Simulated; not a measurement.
# TiH (quartet): wave-function methods side by side at distance Ti1–H2 = 1.754 Å, def2-TZVP

Aim: climb from Hartree-Fock through coupled cluster and multireference methods for TiH (quartet) at one geometry and basis, and see what each rung misses.

Computed with an electronic-structure code, Gaussian basis. Level: def2-TZVP, core rule «outside noble gas», up to 9 orbitals frozen.

To be run: UHF; CCSD(T) on ROHF; CCSD(T) on UHF; CISD as a restricted active space (open shells left free, so some higher excitations enter); CCSDT(Q) on ROHF; CCSDT(Q) on UHF; CASSCF and MRCISD+Q, 5 electrons in 5 orbitals; CASSCF and NEVPT2, 5 electrons in 5 orbitals; Full CI.

47 further runs of the same task are left out: 33 for a known fault of the program, 12 that didn't finish, 2 set aside as unsound or not needed. Runs told in other sessions of the task aren't counted.

## 1. The geometry

The geometry derives from a PBE0/def2-TZVP stationary point (not a proven minimum). One bond is set to the value named and the two fragments are kept rigid.

2 atoms, charge 0, spin multiplicity 4.

Atoms are counted from 1 here; the program's logs count them from 0.

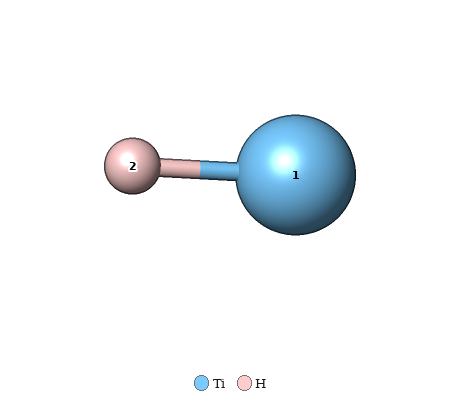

The geometry (titanium blue, hydrogen pink); atoms are numbered from 1 in the order of the file.

In the tables R marks a restricted open-shell determinant and U an unrestricted one; 'pair' is the active space of 5 electrons in 5 orbitals; energies count from the table's Hartree-Fock row.

## 2. UHF

in.yaml reads:

```yaml
crystal:
  periodic: [false, false, false]
  atoms:
    - {symbol: Ti, position_ang: [0.000000, 0.000000, 0.000000]}
    - {symbol: H, position_ang: [0.000000, 0.000000, 1.753968]}
basis:
  gaussian: {orbitals: def2-TZVP}
magnetization: {spin_polarized: true, initial_magnetization: 3}
hamiltonian: {xc: hf}
output: {orbitals: {seedname: orbitals}}
```

The run is started by

```console
$ dft run in.yaml --threads 1 --pin off --events-out ev --progress --plain --max-ram 2393MiB
```

What it wrote:

```text
Functional definition: HF
  name "HF"
  cite "Fock, Z. Phys. 61, 126 (1930) doi:10.1007/BF01340294"
  parent pbe
  exchange = exact_x
  correlation = 0
452 factors; integrals over basis functions are off by at most 1.3e-3 eV
mean field evaluation 1: about -23098.8546 eV, gradient 1.2e1 eV
mean field evaluation 2: about -23098.8573 eV, gradient 1.2e1 eV
mean field evaluation 4: about -23100.5468 eV, gradient 2.5e0 eV
mean field evaluation 8: about -23100.7511 eV, gradient 2.9e-1 eV
mean field evaluation 16: about -23101.2740 eV, gradient 3.0e-1 eV
mean field evaluation 32: about -23099.4680 eV, gradient 9.4e-1 eV
mean field evaluation 64: about -23101.2017 eV, gradient 2.7e-1 eV
mean field evaluation 96: about -23100.7219 eV, gradient 1.2e0 eV
mean field evaluation 128: about -23100.7954 eV, gradient 1.4e0 eV
mean field evaluation 160: about -23099.6789 eV, gradient 7.5e-1 eV
mean field evaluation 192: about -23100.5708 eV, gradient 1.3e0 eV
mean field evaluation 224: about -23097.9381 eV, gradient 2.9e0 eV
mean field evaluation 256: about -23100.3760 eV, gradient 1.8e0 eV
mean field evaluation 288: about -23100.2148 eV, gradient 6.0e0 eV
mean field evaluation 320: about -23090.4481 eV, gradient 1.0e1 eV
mean field -23101.27124860 eV, -848.9560597822 hartree, gradient 6.8e-6 eV, S^2 3.756086; 8 other end points of the search recorded, 0 dependent functions left out
reference -23101.27124860 eV, -848.9560597822 hartree; 13, 10 occupied and 38, 41 virtual orbitals, 452 factors
Total energy: -23101.27124860 eV, -848.9560597822 hartree
```

Run time: 2.5 s. Hardware: 1 thread of Arm Neoverse V2, shared host.

From the report: ⟨S²⟩ of the determinant 3.756 (pure quartet: 3.75).

## 3. CCSD(T) on ROHF

in.yaml reads:

```yaml
crystal:
  periodic: [false, false, false]
  atoms:
    - {symbol: Ti, position_ang: [0.000000, 0.000000, 0.000000]}
    - {symbol: H, position_ang: [0.000000, 0.000000, 1.753968]}
basis:
  gaussian: {orbitals: def2-TZVP}
magnetization: {spin_polarized: false, initial_magnetization: 3}
correlation: {method: ccsd_t, electrons: outside_noble_gas}
output: {forces: true}
```

Launched as before.

What it wrote, shortened:

```text
Functional definition: HF
  name "HF"
  cite "Fock, Z. Phys. 61, 126 (1930) doi:10.1007/BF01340294"
  parent pbe
[...]
452 factors; integrals over basis functions are off by at most 1.3e-3 eV
[...]
mean field -23101.18556924 eV, -848.9529111237 hartree, gradient 9.2e-6 eV, S^2 3.750000; 31 other end points of the search recorded, 0 dependent functions left out
[...]
determinant -23101.18556924 eV, -848.9529111237 hartree, with singles and doubles -23102.74914187 eV, -849.0103713578 hartree
determinant -23101.11019432 eV, -848.9501411465 hartree, with singles and doubles -23102.67773482 eV, -849.0077471974 hartree
determinant -23100.96140593 eV, -848.9446732740 hartree, with singles and doubles -23102.65313256 eV, -849.0068430809 hartree
determinant -23100.73821037 eV, -848.9364709885 hartree, with singles and doubles -23102.18028114 eV, -848.9894661117 hartree
[...]
determinant -23097.82880710 eV, -848.8295523902 hartree, with singles and doubles -23099.54568063 eV, -848.8926463288 hartree
9 core orbitals not correlated: weight in the atoms' cores, before any rotation towards them, 0.999 or more for the frozen orbitals, at most 0.000 for the correlated occupied ones
reference -23101.18556924 eV, -848.9529111237 hartree; 4, 1 occupied and 38, 41 virtual orbitals, 452 factors
second order -1.15517760 eV of doubles, -0.00542693 eV of singles
cycle   1  -1.59033929 eV  change   -1.6e-6 eV  update   4.6e-6
[...]
cycle  23  -1.59035120 eV  change    1.0e-8 eV  update   8.5e-8
perturbative correction -0.04137557 eV, -0.0015205241 hartree
[...]
Total energy: -23102.81729601 eV, -849.0128759765 hartree
Atom 0 at     0.000000     0.000000     0.000000 Å, force    -0.000000    -0.000000    -0.370666 eV/Å
Atom 1 at     0.000000     0.000000     1.753968 Å, force     0.000000     0.000000     0.370666 eV/Å
Dipole moment:    -0.000000    -0.000000    -0.558859 e Å
```

Wall time 16 s (1 thread of Arm Neoverse V2, shared host).

From the report: correlation -1.6317 eV; T1 0.063; largest double amplitude 0.07.

## 4. CCSD(T) on UHF

Edit in.yaml of step 3 so:

```diff
@@ -7,3 +7,3 @@
   gaussian: {orbitals: def2-TZVP}
-magnetization: {spin_polarized: false, initial_magnetization: 3}
+magnetization: {spin_polarized: true, initial_magnetization: 3}
 correlation: {method: ccsd_t, electrons: outside_noble_gas}
```

The command is unchanged.

What it wrote, shortened:

```text
Functional definition: HF
  name "HF"
  cite "Fock, Z. Phys. 61, 126 (1930) doi:10.1007/BF01340294"
  parent pbe
[...]
452 factors; integrals over basis functions are off by at most 1.3e-3 eV
[...]
mean field -23101.27124860 eV, -848.9560597822 hartree, gradient 2.0e-6 eV, S^2 3.756086; 33 other end points of the search recorded, 0 dependent functions left out
determinant -23101.27124860 eV, -848.9560597822 hartree, with singles and doubles -23102.81924646 eV, -849.0129476540 hartree
determinant -23101.19268498 eV, -848.9531726221 hartree, with singles and doubles -23102.74623709 eV, -849.0102646092 hartree
determinant -23101.04551258 eV, -848.9477641362 hartree, with singles and doubles -23102.72434318 eV, -849.0094600229 hartree
determinant -23100.82624009 eV, -848.9397060210 hartree, with singles and doubles -23102.24783295 eV, -848.9919485951 hartree
[...]
determinant -23097.77770805 eV, -848.8276745348 hartree, with singles and doubles -23099.41018456 eV, -848.8876669400 hartree
9 core orbitals not correlated: weight in the atoms' cores, before any rotation towards them, 0.999 or more for the frozen orbitals, at most 0.000 for the correlated occupied ones
reference -23101.27124860 eV, -848.9560597822 hartree; 4, 1 occupied and 38, 41 virtual orbitals, 452 factors
second order -1.14982111 eV of doubles, -0.00000000 eV of singles
cycle   1  -1.56895292 eV  change   -7.2e-7 eV  update   4.3e-6
[...]
cycle   9  -1.56896132 eV  change   -1.1e-8 eV  update   8.3e-8
perturbative correction -0.03980745 eV, -0.0014628969 hartree
[...]
Total energy: -23102.88001738 eV, -849.0151809442 hartree
Atom 0 at     0.000000     0.000000     0.000000 Å, force     0.000000     0.000000    -0.370371 eV/Å
Atom 1 at     0.000000     0.000000     1.753968 Å, force    -0.000000    -0.000000     0.370371 eV/Å
Dipole moment:     0.000000     0.000000    -0.557736 e Å
```

It took 23 s on 1 thread of Arm Neoverse V2, shared host.

From the report: ⟨S²⟩ of the determinant 3.756 (pure quartet: 3.75); correlation -1.6088 eV; T1 0.058; largest double amplitude 0.07.

## 5. CISD as a restricted active space (open shells left free, so some higher excitations enter)

in.yaml reads:

```yaml
crystal:
  periodic: [false, false, false]
  atoms:
    - {symbol: Ti, position_ang: [0.000000, 0.000000, 0.000000]}
    - {symbol: H, position_ang: [0.000000, 0.000000, 1.753968]}
basis:
  gaussian: {orbitals: def2-TZVP}
magnetization: {spin_polarized: false, initial_magnetization: 3}
correlation: {active_space: {ras: {orbitals: [1, 3, 38], electrons: 5, max_holes: 2, max_particles: 2}, fixed_orbitals: true}}
```

Launched as before.

What it wrote, shortened:

```text
Functional definition: HF
  name "HF"
  cite "Fock, Z. Phys. 61, 126 (1930) doi:10.1007/BF01340294"
  parent pbe
[...]
452 factors; integrals over basis functions are off by at most 1.3e-3 eV
[...]
mean field -23101.18556924 eV, -848.9529111237 hartree, gradient 9.2e-6 eV, S^2 3.750000; 24 other end points of the search recorded, 0 dependent functions left out
reference -23101.18556924 eV, -848.9529111237 hartree; 13, 10 occupied and 38, 41 virtual orbitals, 452 factors
state -23102.74307859 eV, -849.0101485366 hartree
Total energy: -23102.74307859 eV, -849.0101485366 hartree
```

Wall time 5 s (1 thread of Arm Neoverse V2, shared host).

From the report: 11,824 determinants.

## 6. CCSDT(Q) on ROHF

Edit in.yaml of step 5 so:

```diff
@@ -8,2 +8,2 @@
 magnetization: {spin_polarized: false, initial_magnetization: 3}
-correlation: {active_space: {ras: {orbitals: [1, 3, 38], electrons: 5, max_holes: 2, max_particles: 2}, fixed_orbitals: true}}
+correlation: {method: ccsdt_q, electrons: outside_noble_gas}
```

The command is unchanged.

What it wrote, shortened:

```text
Functional definition: HF
  name "HF"
  cite "Fock, Z. Phys. 61, 126 (1930) doi:10.1007/BF01340294"
  parent pbe
[...]
760 factors; integrals over basis functions are off by at most 2.1e-7 eV
[...]
mean field -23101.18557595 eV, -848.9529113703 hartree, gradient 5.2e-6 eV, S^2 3.750000; 31 other end points of the search recorded, 0 dependent functions left out
[...]
determinant -23101.18557595 eV, -848.9529113703 hartree, with singles and doubles -23102.75102229 eV, -849.0104404621 hartree
determinant -23101.11020096 eV, -848.9501413903 hartree, with singles and doubles -23102.68196148 eV, -849.0079025240 hartree
determinant -23100.96141276 eV, -848.9446735248 hartree, with singles and doubles -23102.66262364 eV, -849.0071918715 hartree
determinant -23100.73821600 eV, -848.9364711951 hartree, with singles and doubles -23102.17973472 eV, -848.9894460311 hartree
[...]
determinant -23097.87110436 eV, -848.8311067857 hartree, with singles and doubles -23099.72827489 eV, -848.8993565441 hartree
determinant -23097.83180404 eV, -848.8296625256 hartree, with singles and doubles -23099.53725832 eV, -848.8923368145 hartree
determinant -23097.82881739 eV, -848.8295527685 hartree, with singles and doubles -23099.54569386 eV, -848.8926468149 hartree
9 core orbitals not correlated: weight in the atoms' cores, before any rotation towards them, 0.999 or more for the frozen orbitals, at most 0.000 for the correlated occupied ones
reference -23101.18557595 eV, -848.9529113703 hartree; 4, 1 occupied and 38, 41 virtual orbitals, 760 factors
second order -1.15518479 eV of doubles, -0.00542697 eV of singles
cycle   1  -1.39458931 eV  change   -2.3e-1 eV  update   5.3e-2
[...]
cycle  14  -1.66184079 eV  change   -1.3e-7 eV  update   2.9e-7
perturbative correction -0.00221809 eV, -0.0000815132 hartree
Total energy: -23102.84963483 eV, -849.0140644061 hartree
```

It took 43 s on 1 thread of Arm Neoverse V2, shared host.

From the report: correlation -1.6641 eV; T1 0.071; largest double amplitude 0.15.

[end of part 1 of 2]
